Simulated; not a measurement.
## C₇NO₁₆ (charge +1): field-gradient calculation (part 2 of 2)

Continued. System: C₇NO₁₆ (defect cell, 24 atoms in the cell, total charge +1). Method: DFT, PBE, plane waves, PAW, no spin polarisation; cutoff 299.3 eV, 3×3×3 k-mesh, Fermi–Dirac smearing of 0.01 eV. The structure derives from a Materials Project entry. The settings are looser than a standard set-up, so the numbers are not reference values.

Geometry of the input (Å; fractional positions):
```
0.0000  3.7668  5.5833
10.9947  0.0000  5.5833
10.9947  3.7668  0.0000
N  0.8379  0.2644  0.3994
C  0.3379  0.7644  0.8994
C  0.5144  0.0879  0.2483
C  0.0144  0.5879  0.7483
C  0.2517  0.3506  0.4856
C  0.7517  0.8506  0.9856
C  0.1006  0.0017  0.1621
C  0.6006  0.5017  0.6621
O  0.9055  0.1432  0.4223
O  0.4055  0.6432  0.9223
O  0.3932  0.1555  0.2791
O  0.8932  0.6555  0.7791
O  0.2209  0.3277  0.6068
O  0.7209  0.8277  0.1068
O  0.0777  0.9709  0.0945
O  0.5777  0.4709  0.5945
O  0.7706  0.3865  0.3761
O  0.2706  0.8865  0.8761
O  0.6365  0.0206  0.2168
O  0.1365  0.5206  0.7168
O  0.2832  0.3739  0.3635
O  0.7832  0.8739  0.8635
O  0.1239  0.0332  0.2294
O  0.6239  0.5332  0.7294
```

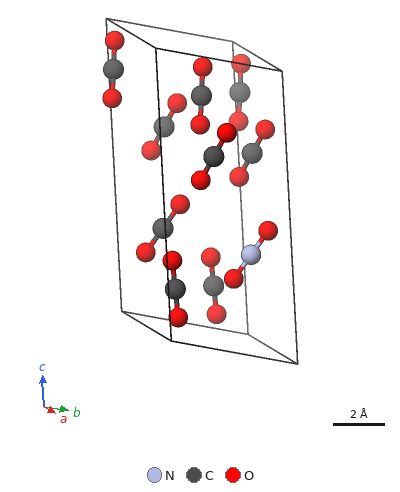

Figure 1. The structure as given in the input (ball-and-stick view of the reduced cell, seen slightly off an axis).

Output, continued
```
--- PAW observables at the nuclei: V_zz in 10²¹ V/m², potentials from the cell's mean, atoms counted from 1 ---
  atom   1  N  V_zz =    +1.715760   η = 0.1204   by run symmetry: allowed   C_q = +0.8480 MHz
            electrostatic potential = -493.128009 V   contact ρ = 1414.268046 e/Å³
  atom   2  C  V_zz =    -2.292172   η = 0.0784   by run symmetry: allowed
            electrostatic potential = -402.423119 V   contact ρ = 869.232489 e/Å³
  atom   3  C  V_zz =    -2.299702   η = 0.0181   by run symmetry: allowed
            electrostatic potential = -403.163450 V   contact ρ = 869.172298 e/Å³
  atom   4  C  V_zz =    -2.307738   η = 0.0241   by run symmetry: allowed
            electrostatic potential = -403.157279 V   contact ρ = 869.185730 e/Å³
  atom   5  C  V_zz =    -2.277421   η = 0.0561   by run symmetry: allowed
            electrostatic potential = -402.509883 V   contact ρ = 869.220075 e/Å³
  atom   6  C  V_zz =    -2.268126   η = 0.0540   by run symmetry: allowed
            electrostatic potential = -402.318677 V   contact ρ = 869.196747 e/Å³
  atom   7  C  V_zz =    -2.293641   η = 0.0150   by run symmetry: allowed
            electrostatic potential = -403.355726 V   contact ρ = 869.157689 e/Å³
  atom   8  C  V_zz =    -2.295934   η = 0.0128   by run symmetry: allowed
            electrostatic potential = -403.354249 V   contact ρ = 869.156425 e/Å³
  atom   9  O  V_zz =   +14.485713   η = 0.0188   by run symmetry: allowed   C_q = -8.9597 MHz
            electrostatic potential = -604.643663 V   contact ρ = 2166.536768 e/Å³
  atom  10  O  V_zz =    +6.584700   η = 0.1871   by run symmetry: allowed   C_q = -4.0728 MHz
            electrostatic potential = -611.004856 V   contact ρ = 2160.452439 e/Å³
  atom  11  O  V_zz =    +7.167681   η = 0.0215   by run symmetry: allowed   C_q = -4.4334 MHz
            electrostatic potential = -611.687946 V   contact ρ = 2159.574533 e/Å³
  atom  12  O  V_zz =    +7.064070   η = 0.0862   by run symmetry: allowed   C_q = -4.3693 MHz
            electrostatic potential = -611.672136 V   contact ρ = 2159.652852 e/Å³
  atom  13  O  V_zz =    +6.408404   η = 0.1253   by run symmetry: allowed   C_q = -3.9637 MHz
            electrostatic potential = -611.187912 V   contact ρ = 2160.801261 e/Å³
  atom  14  O  V_zz =    +6.362505   η = 0.1075   by run symmetry: allowed   C_q = -3.9353 MHz
            electrostatic potential = -610.989977 V   contact ρ = 2160.821377 e/Å³
  atom  15  O  V_zz =    +6.851807   η = 0.0481   by run symmetry: allowed   C_q = -4.2380 MHz
            electrostatic potential = -611.999492 V   contact ρ = 2160.068071 e/Å³
  atom  16  O  V_zz =    +7.124937   η = 0.0396   by run symmetry: allowed   C_q = -4.4069 MHz
            electrostatic potential = -611.937659 V   contact ρ = 2159.698125 e/Å³
  atom  17  O  V_zz =   +15.536234   η = 0.0210   by run symmetry: allowed   C_q = -9.6095 MHz
            electrostatic potential = -604.704080 V   contact ρ = 2166.083137 e/Å³
  atom  18  O  V_zz =    +7.293279   η = 0.1494   by run symmetry: allowed   C_q = -4.5111 MHz
            electrostatic potential = -610.918876 V   contact ρ = 2160.026183 e/Å³
  atom  19  O  V_zz =    +7.246272   η = 0.0302   by run symmetry: allowed   C_q = -4.4820 MHz
            electrostatic potential = -611.810543 V   contact ρ = 2160.161268 e/Å³
  atom  20  O  V_zz =    +7.228292   η = 0.0306   by run symmetry: allowed   C_q = -4.4709 MHz
            electrostatic potential = -611.804846 V   contact ρ = 2160.185489 e/Å³
  atom  21  O  V_zz =    +7.509245   η = 0.1331   by run symmetry: allowed   C_q = -4.6446 MHz
            electrostatic potential = -610.899509 V   contact ρ = 2159.569895 e/Å³
  atom  22  O  V_zz =    +7.727588   η = 0.1132   by run symmetry: allowed   C_q = -4.7797 MHz
            electrostatic potential = -610.728623 V   contact ρ = 2159.375695 e/Å³
  atom  23  O  V_zz =    +7.664611   η = 0.0333   by run symmetry: allowed   C_q = -4.7407 MHz
            electrostatic potential = -611.896435 V   contact ρ = 2159.518784 e/Å³
  atom  24  O  V_zz =    +7.428380   η = 0.0298   by run symmetry: allowed   C_q = -4.5946 MHz
            electrostatic potential = -611.961756 V   contact ρ = 2159.867252 e/Å³
--- Band table (eV; the first three rows and the last of 14) ---
  k-point 0: bands = ["-32.2710", "-29.6824", "-24.2794", "-24.1869", "-24.0951", "-23.4002", "-23.3558", "-23.2535", "-23.1831", "-23.1562", "-23.1322", "-23.0737", "-22.3726", "-22.3595", "-22.1682", "-22.1598", "-15.7373", "-13.8143", "-13.7953", "-13.5449", "-9.1375", "-9.0415", "-8.9964", "-8.9531", "-8.9093", "-8.2585", "-8.2532", "-8.0899", "-8.0583", "-8.0189", "-7.9067", "-7.8469", "-7.7308", "-7.6492", "-7.5528", "-7.5327", "-7.4309", "-7.2737", "-7.2129", "-7.1403", "-7.1277", "-6.9647", "-6.9158", "-6.7832", "-6.7338", "-6.6475", "-6.5890", "-6.4338", "-6.4235", "-6.3373", "-4.2744", "-4.2326", "-4.1573", "-4.0529", "-4.0204", "-3.9585", "-3.4248", "-3.3556", "-3.3437", "-3.2597", "-3.1720", "-3.0779", "-3.0620", "-3.0120", "-2.5700", "-2.5471", "0.3223", "3.1469", "3.9923", "4.1322", "4.2030", "4.2948", "4.3998", "4.5363", "4.6501", "4.9193", "4.9409", "5.0233", "5.0640", "5.1460", "5.4284", "5.5300", "5.6137", "5.7053", "5.9591", "6.2571", "6.8415", "6.9721"]
  k-point 1: bands = ["-32.2699", "-29.6790", "-24.2763", "-24.1786", "-24.1047", "-23.3892", "-23.3632", "-23.2508", "-23.1803", "-23.1500", "-23.1382", "-23.0717", "-22.3701", "-22.3580", "-22.1646", "-22.1605", "-15.7338", "-13.8081", "-13.7861", "-13.5374", "-9.1690", "-9.0120", "-8.9618", "-8.9267", "-8.9183", "-8.2527", "-8.2474", "-8.0861", "-8.0655", "-7.9528", "-7.8673", "-7.7972", "-7.7186", "-7.6875", "-7.5943", "-7.5332", "-7.4453", "-7.3479", "-7.1344", "-7.0952", "-7.0274", "-6.9524", "-6.9111", "-6.8066", "-6.7415", "-6.6887", "-6.5968", "-6.5286", "-6.4140", "-6.3758", "-4.2532", "-4.2041", "-4.1400", "-4.0556", "-4.0148", "-3.9610", "-3.3706", "-3.3298", "-3.3164", "-3.2772", "-3.1389", "-3.0866", "-3.0814", "-3.0628", "-2.5550", "-2.5342", "0.4234", "3.5085", "4.1484", "4.2619", "4.2818", "4.4206", "4.4531", "4.5489", "4.6475", "4.8576", "4.9486", "5.0039", "5.1298", "5.2032", "5.3698", "5.4277", "5.5084", "5.6025", "5.6919", "5.7416", "6.1596", "6.7255"]
  k-point 2: bands = ["-32.2696", "-29.6786", "-24.2765", "-24.1785", "-24.1048", "-23.3891", "-23.3632", "-23.2510", "-23.1800", "-23.1501", "-23.1382", "-23.0719", "-22.3701", "-22.3582", "-22.1648", "-22.1602", "-15.7341", "-13.8097", "-13.7887", "-13.5348", "-9.1683", "-9.0138", "-8.9607", "-8.9272", "-8.9188", "-8.2545", "-8.2482", "-8.0889", "-8.0609", "-7.9487", "-7.8676", "-7.7992", "-7.7170", "-7.6912", "-7.5921", "-7.5271", "-7.4484", "-7.3516", "-7.1347", "-7.0953", "-7.0272", "-6.9489", "-6.9095", "-6.8083", "-6.7413", "-6.6881", "-6.5968", "-6.5300", "-6.4153", "-6.3764", "-4.2533", "-4.2041", "-4.1398", "-4.0555", "-4.0164", "-3.9595", "-3.3722", "-3.3294", "-3.3169", "-3.2804", "-3.1366", "-3.0862", "-3.0818", "-3.0601", "-2.5527", "-2.5328", "0.4252", "3.4978", "4.1472", "4.2560", "4.2829", "4.3979", "4.4968", "4.5509", "4.6335", "4.8805", "4.9602", "4.9886", "5.1326", "5.1862", "5.3778", "5.4233", "5.4854", "5.6023", "5.7019", "5.7664", "6.1464", "6.8305"]
  k-point 13: bands = ["-32.2695", "-29.6780", "-24.2723", "-24.1917", "-24.0939", "-23.3875", "-23.3613", "-23.2503", "-23.1807", "-23.1519", "-23.1406", "-23.0711", "-22.3690", "-22.3571", "-22.1631", "-22.1590", "-15.7340", "-13.8049", "-13.7838", "-13.5327", "-9.1306", "-9.0122", "-8.9734", "-8.9630", "-8.9090", "-8.2544", "-8.2272", "-8.0781", "-8.0606", "-7.9195", "-7.8716", "-7.8109", "-7.7219", "-7.6444", "-7.5823", "-7.5586", "-7.5144", "-7.2720", "-7.1017", "-7.0814", "-7.0520", "-6.9714", "-6.9377", "-6.8327", "-6.7112", "-6.6586", "-6.5545", "-6.4871", "-6.4807", "-6.4389", "-4.2509", "-4.1857", "-4.1504", "-4.0557", "-4.0377", "-3.9611", "-3.3764", "-3.3325", "-3.3287", "-3.2785", "-3.1332", "-3.0865", "-3.0586", "-3.0303", "-2.5526", "-2.5389", "0.4260", "3.5955", "4.1338", "4.1643", "4.2409", "4.3019", "4.3941", "4.4701", "4.7924", "4.8602", "5.0433", "5.0917", "5.1335", "5.1780", "5.4429", "5.4676", "5.5218", "5.5805", "5.7848", "6.0402", "6.4995", "6.5602"]
--- Löwdin populations: 24 sites ---
  site symbol       q [e]
     0      N      4.0914
     1      C      3.2418
     2      C      3.2135
     3      C      3.2148
     4      C      3.2372
     5      C      3.2294
     6      C      3.2087
     7      C      3.2084
     8      O      5.8007
     9      O      6.2363
    10      O      6.2858
    11      O      6.2851
    12      O      6.2057
    13      O      6.2056
    14      O      6.2496
    15      O      6.2718
    16      O      5.8524
    17      O      6.2844
    18      O      6.2615
    19      O      6.2594
    20      O      6.3202
    21      O      6.3230
    22      O      6.3030
    23      O      6.2814
  spilling = 0.015068 (of n_electrons = 128.000000)
```

File populations.tsv
```
# site	symbol	l	j	q
# orbitals = lowdin
# n_electrons = 128.000000
# spilling = 0.015068
0	N	0_2S	-	1.004628
0	N	1_2P	-	3.086776
1	C	0_2S	-	0.759692
1	C	1_2P	-	2.482087
2	C	0_2S	-	0.754410
2	C	1_2P	-	2.459138
3	C	0_2S	-	0.754837
3	C	1_2P	-	2.459954
4	C	0_2S	-	0.758630
4	C	1_2P	-	2.478572
5	C	0_2S	-	0.757016
5	C	1_2P	-	2.472367
6	C	0_2S	-	0.753324
6	C	1_2P	-	2.455377
7	C	0_2S	-	0.753308
7	C	1_2P	-	2.455125
8	O	0_2S	-	1.744623
8	O	1_2P	-	4.056080
9	O	0_2S	-	1.659056
9	O	1_2P	-	4.577238
10	O	0_2S	-	1.651248
10	O	1_2P	-	4.634530
11	O	0_2S	-	1.652282
11	O	1_2P	-	4.632834
12	O	0_2S	-	1.661209
12	O	1_2P	-	4.544534
13	O	0_2S	-	1.661470
13	O	1_2P	-	4.544123
14	O	0_2S	-	1.655124
14	O	1_2P	-	4.594525
15	O	0_2S	-	1.651760
15	O	1_2P	-	4.620086
16	O	0_2S	-	1.747424
16	O	1_2P	-	4.104933
17	O	0_2S	-	1.660507
17	O	1_2P	-	4.623860
18	O	0_2S	-	1.660585
18	O	1_2P	-	4.600964
19	O	0_2S	-	1.660733
19	O	1_2P	-	4.598663
20	O	0_2S	-	1.657325
20	O	1_2P	-	4.662838
21	O	0_2S	-	1.655073
21	O	1_2P	-	4.667963
22	O	0_2S	-	1.655188
22	O	1_2P	-	4.647826
23	O	0_2S	-	1.658274
23	O	1_2P	-	4.623145
```

Results in brief

| quantity | value |
| --- | --- |
| outcome | converged |
| electrons treated | 128 |
| free energy | −11196.9717 eV |
| Fermi energy | −2.792 eV |
| gap on the k-point mesh | 0.44 eV |
| pressure | −1.76 GPa |
| field gradient V_zz (10²¹ V/m²) | N 1.72, C −2.29, C −2.30, C −2.31, C −2.28, C −2.27, C −2.29, C −2.30 (the first 8 of 24 sites) |
| largest force (length of the vector) | 4.198 eV/Å |
| hardware | 1 thread of Arm Neoverse V1, 24 GiB of memory available, shared host |
| wall time | 92 s |
| peak memory | 0.64 GiB |

Remarks

Settings noted for this run: basis.ecutwfc = "22.0 Ry", scf.initial_density.chi_scale = 0.0. These settings are looser than, or depart from, a standard set-up, so the numbers are not reference values for this system. Warnings of the run: the cutoff is below the recommended one.
